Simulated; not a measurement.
## Geometry relaxation, with input and output: SnH3SBr

The run: geometry relaxation of SnH3SBr. Method and program: RKS PBE0-D4/def2-SVP.

The input holds or restrains some coordinates. Figures and captions count atoms from 1; the log counts them from 0 in places.

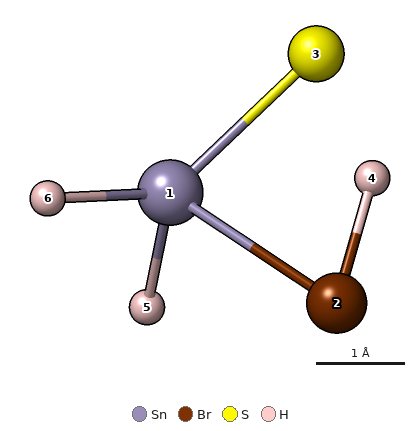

Fig. 1: The starting structure (ball-and-stick view, seen at a tilt; atoms are numbered from 1 in the order of the input). Sticks mark near contacts. Bond lengths as drawn: Br–H 1.61 Å, Br–Sn 2.86 Å, H–Sn 1.76 Å and S–Sn 2.31 Å.

**Key numbers**

```tsv
quantity	value
outcome	converged under the restraints of the input
total energy	−86738.1784 eV
mean-field energy	−86738.0321 eV
dispersion energy	−0.1463 eV
SCF solution under orbital rotations	stable
largest force (length of the vector) at the end, held atoms and coordinates included	0.822 eV/Å
dipole moment	3.29 D
hardware	4 threads of Arm Neoverse V2, 23 GiB of memory available, shared host
wall time	7 s (CPU time 24 s)
peak memory	0.22 GiB
```

**The input**
```yaml
crystal:
  periodic: [false, false, false]
  atoms:
    - {symbol: Sn, position_ang: [-0.748100, -0.261000, 0.302800]}
    - {symbol: Br, position_ang: [2.005700, -0.230900, -0.461400]}
    - {symbol: S, position_ang: [-0.604000, 1.882300, -0.541600]}
    - {symbol: H, position_ang: [1.164000, 1.110800, -0.734400]}
    - {symbol: H, position_ang: [-1.253000, -1.720800, -0.538700]}
    - {symbol: H, position_ang: [-0.564700, -0.780400, 1.973200]}
basis:
  gaussian: {orbitals: def2-SVP}
hamiltonian: {xc: pbe0, dispersion: d4}
relax: {f_tol: 0.04, max_steps: 150, escape_saddle: false, constraints: [{distance: [1, 3]}, {distance: [0, 1]}, {distance: [2, 3]}]}
```

Launch command:
```bash
dft run in.yaml --threads 4 --pin off --events-out ev --progress --plain --max-ram 9574MiB
```

**Output**
```
Functional definition: PBE0
  name "PBE0"
  cite "Adamo & Barone, J. Chem. Phys. 110, 6158 (1999) doi:10.1063/1.478522"
  cite "Perdew, Burke & Ernzerhof, Phys. Rev. Lett. 77, 3865 (1996) doi:10.1103/PhysRevLett.77.3865"
  parent pbe
  parameter a = 0.25
  parameter kappa = 0.804
  parameter beta = 0.06672455060314922
  exchange = (1 - a)*pbe_x(kappa = kappa, mu = beta*pi^2/3) + a*exact_x
  correlation = pbe_c(beta = beta)
1033 factors; integrals over basis functions are off by at most 3.2e-4 eV
mean field evaluation 1: about -86736.6096 eV, gradient 2.0e1 eV
mean field evaluation 2: about -86733.6225 eV, gradient 3.6e1 eV
mean field evaluation 4: about -86737.9319 eV, gradient 1.4e0 eV
mean field evaluation 8: about -86737.9558 eV, gradient 2.5e-2 eV
mean field evaluation 16: about -86737.9558 eV, gradient 1.5e-5 eV
mean field -86737.95583539 eV, -3187.5610838523 hartree, gradient 1.5e-5 eV, S^2 0.000000; 0 other end points of the search recorded, 0 dependent functions left out
the calculation of the forces begins
reference -86737.95586200 eV, -3187.5610848304 hartree; 38, 38 occupied and 53, 53 virtual orbitals, 1033 factors
relax step   1: F+E_penalty+E_count = -86738.10218105 eV  Δ(F+E_penalty+E_count) = +0.000e0 eV  max|allowed force component| = 7.512e-1 eV/Å  Δτ_max = 0.0000 Å  (26 SCF iters, accepted)
  distance Br 1 - H 3 held at 1.607217 Å   reaction = -1.9061e-1 eV/Å
  distance Sn 0 - Br 1 held at 2.858028 Å   reaction = +2.6896e-1 eV/Å
  distance S 2 - H 3 held at 1.938610 Å   reaction = +4.6099e-1 eV/Å
these checks for a lower state are left out or cut short: starts, cluster_reference, orbital_swaps, neighbouring_geometries, increment
1033 factors; integrals over basis functions are off by at most 3.4e-4 eV
mean field -86737.98687636 eV, -3187.5622245870 hartree, gradient 1.2e-5 eV, S^2 0.000000; 0 other end points of the search recorded, 0 dependent functions left out
the calculation of the forces begins
reference -86737.98690308 eV, -3187.5622255691 hartree; 38, 38 occupied and 53, 53 virtual orbitals, 1033 factors
relax step   2: F+E_penalty+E_count = -86738.13303901 eV  Δ(F+E_penalty+E_count) = -3.086e-2 eV  max|allowed force component| = 3.371e-1 eV/Å  Δτ_max = 0.1986 Å  (30 SCF iters, accepted)
  distance Br 1 - H 3 held at 1.607217 Å   reaction = -3.4367e-1 eV/Å
  distance Sn 0 - Br 1 held at 2.858028 Å   reaction = +2.3420e-1 eV/Å
  distance S 2 - H 3 held at 1.938610 Å   reaction = +6.5389e-1 eV/Å
these checks for a lower state are left out or cut short: starts, cluster_reference, orbital_swaps, neighbouring_geometries, increment
1033 factors; integrals over basis functions are off by at most 3.4e-4 eV
mean field -86738.03140616 eV, -3187.5638610270 hartree, gradient 1.8e-5 eV, S^2 0.000000; 0 other end points of the search recorded, 0 dependent functions left out
the calculation of the forces begins
reference -86738.03143274 eV, -3187.5638620037 hartree; 38, 38 occupied and 53, 53 virtual orbitals, 1033 factors
relax step   3: F+E_penalty+E_count = -86738.17779311 eV  Δ(F+E_penalty+E_count) = -4.475e-2 eV  max|allowed force component| = 4.008e-2 eV/Å  Δτ_max = 0.0989 Å  (29 SCF iters, accepted)
  distance Br 1 - H 3 held at 1.607217 Å   reaction = -2.9285e-1 eV/Å
  distance Sn 0 - Br 1 held at 2.858028 Å   reaction = +2.7339e-1 eV/Å
  distance S 2 - H 3 held at 1.938610 Å   reaction = +5.7217e-1 eV/Å
these checks for a lower state are left out or cut short: starts, cluster_reference, orbital_swaps, neighbouring_geometries, increment
1033 factors; integrals over basis functions are off by at most 3.4e-4 eV
mean field evaluation 32: about -86738.0318 eV, gradient 2.8e-1 eV
mean field -86738.03202514 eV, -3187.5638837740 hartree, gradient 1.8e-5 eV, S^2 0.000000; 0 other end points of the search recorded, 0 dependent functions left out
the calculation of the forces begins
reference -86738.03205172 eV, -3187.5638847510 hartree; 38, 38 occupied and 53, 53 virtual orbitals, 1033 factors
relax step   4: F+E_penalty+E_count = -86738.17836500 eV  Δ(F+E_penalty+E_count) = -5.719e-4 eV  max|allowed force component| = 6.780e-3 eV/Å  Δτ_max = 0.0141 Å  (24 SCF iters, accepted)
  distance Br 1 - H 3 held at 1.607217 Å   reaction = -2.8487e-1 eV/Å
  distance Sn 0 - Br 1 held at 2.858028 Å   reaction = +2.7046e-1 eV/Å
  distance S 2 - H 3 held at 1.938610 Å   reaction = +5.6795e-1 eV/Å
```

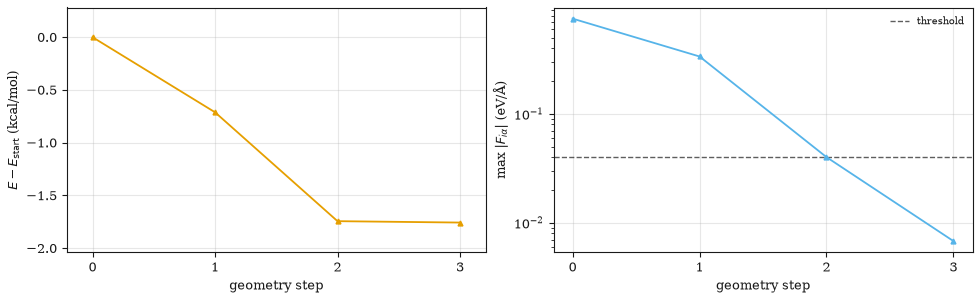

Fig. 2: Progress of the restrained relaxation, step by step (the first geometry is step 0 here and step 1 in the log).

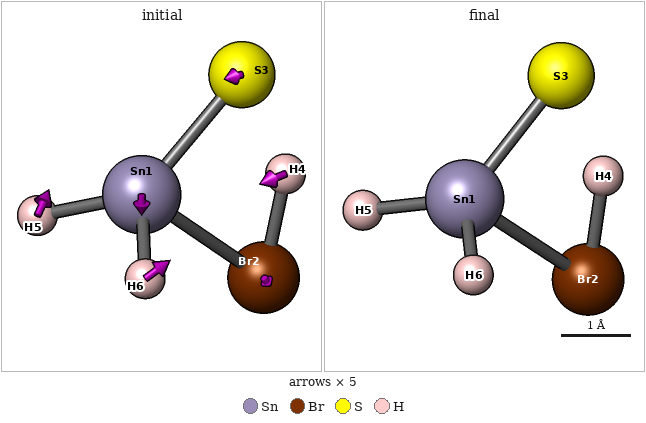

Fig. 3: Before (left) and after (right) the restrained relaxation, at one scale (ball-and-stick view, seen at a tilt). The pink arrows give the displacements, magnified 5 times. The energy falls by 1.76 kcal/mol in 3 geometry steps. The largest force component goes from 0.75 to 0.0068 eV/Å. The atom that moves furthest after the best rigid fit is H4 (0.096 Å). By element the largest moves are H 0.096 Å, Sn 0.068 Å, S 0.067 Å, Br 0.045 Å. Distances before and after: Sn1–H5 1.759 → 1.715 Å, Sn1–S3 2.308 → 2.303 Å. Among the angles that change: H5–Sn1–H6 103.8° → 111.8°, S3–Sn1–H5 127.8° → 123.3°, Sn1–Br2–H4 63.2° → 59.6°. (Atoms are counted from 1 in the order of the input.)

```
1033 factors; integrals over basis functions are off by at most 3.4e-4 eV
mean field -86738.03202514 eV, -3187.5638837740 hartree, gradient 1.8e-5 eV, S^2 0.000000; 1 other end points of the search recorded, 0 dependent functions left out
the calculation of the forces begins
reference -86738.03205172 eV, -3187.5638847510 hartree; 38, 38 occupied and 53, 53 virtual orbitals, 1033 factors
Total energy: -86738.17839158 eV, -3187.5692626417 hartree
Atom 0 at    -0.700027    -0.308704     0.307067 Å, force     0.261311     0.007133    -0.074221 eV/Å
Atom 1 at     2.049438    -0.240231    -0.470156 Å, force    -0.092377    -0.233078     0.112418 eV/Å
Atom 2 at    -0.648290     1.842655    -0.513685 Å, force     0.513898    -0.240918    -0.050028 eV/Å
Atom 3 at     1.108669     1.043468    -0.694249 Å, force    -0.678750     0.463725     0.011729 eV/Å
Atom 4 at    -1.257577    -1.651436    -0.602713 Å, force    -0.002755     0.000328    -0.003155 eV/Å
Atom 5 at    -0.552312    -0.685751     1.973636 Å, force    -0.001326     0.002810     0.003257 eV/Å
Dipole moment:    -0.151742    -0.611472     0.270756 e Å
```

**Trajectory as extended XYZ (Å, eV, eV/Å), 4 frames, from step=1 to step=4**
```
6
Properties=species:S:1:pos:R:3:forces:R:3 step=1 energy=-86738.10218
Sn   -0.7481   -0.2610    0.3028    0.4930  -0.7483   0.1416
Br    2.0057   -0.2309   -0.4614   -0.0055  -0.1530   0.0592
S    -0.6040    1.8823   -0.5416    0.2972  -0.1752  -0.0132
H     1.1640    1.1108   -0.7344   -0.7146   0.1664   0.1320
H    -1.2530   -1.7208   -0.5387    0.0278   0.5401   0.0688
H    -0.5647   -0.7804    1.9732   -0.0979   0.3701  -0.3884
6
Properties=species:S:1:pos:R:3:forces:R:3 step=2 energy=-86738.13304
Sn   -0.6725   -0.3418    0.3117    0.0596   0.3443  -0.1404
Br    2.0747   -0.2540   -0.4717   -0.1247  -0.3074   0.1487
S    -0.6855    1.8208   -0.4953    0.6335  -0.4152  -0.0179
H     1.0500    0.9712   -0.6511   -0.6114   0.7458  -0.1121
H    -1.2514   -1.6018   -0.6906    0.0480  -0.1484   0.1578
H    -0.5153   -0.5943    1.9969   -0.0050  -0.2191  -0.0361
6
Properties=species:S:1:pos:R:3:forces:R:3 step=3 energy=-86738.17779
Sn   -0.6999   -0.3143    0.3091    0.2629   0.0375  -0.0860
Br    2.0491   -0.2419   -0.4693   -0.0876  -0.2398   0.1136
S    -0.6511    1.8379   -0.5113    0.5184  -0.2422  -0.0506
H     1.1067    1.0407   -0.6926   -0.6882   0.4690   0.0122
H    -1.2580   -1.6478   -0.6164    0.0069   0.0006   0.0401
H    -0.5469   -0.6746    1.9803   -0.0124  -0.0251  -0.0293
6
Properties=species:S:1:pos:R:3:forces:R:3 step=4 energy=-86738.17836
Sn   -0.7000   -0.3087    0.3071    0.2613   0.0071  -0.0742
Br    2.0494   -0.2402   -0.4702   -0.0924  -0.2331   0.1124
S    -0.6483    1.8427   -0.5137    0.5139  -0.2409  -0.0500
H     1.1087    1.0435   -0.6942   -0.6787   0.4637   0.0117
H    -1.2576   -1.6514   -0.6027   -0.0028   0.0003  -0.0032
H    -0.5523   -0.6858    1.9736   -0.0013   0.0028   0.0033
```

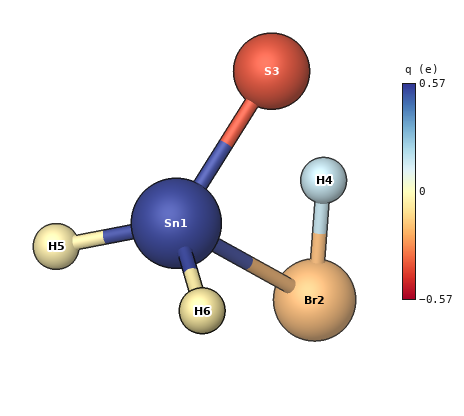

Fig. 4: Mulliken charges, as the colour of each atom (ball-and-stick view, seen at a tilt; atoms are numbered from 1 in the order of the input). By element: Sn +0.55, Br −0.21, S −0.40 and H −0.06 to +0.19 e.
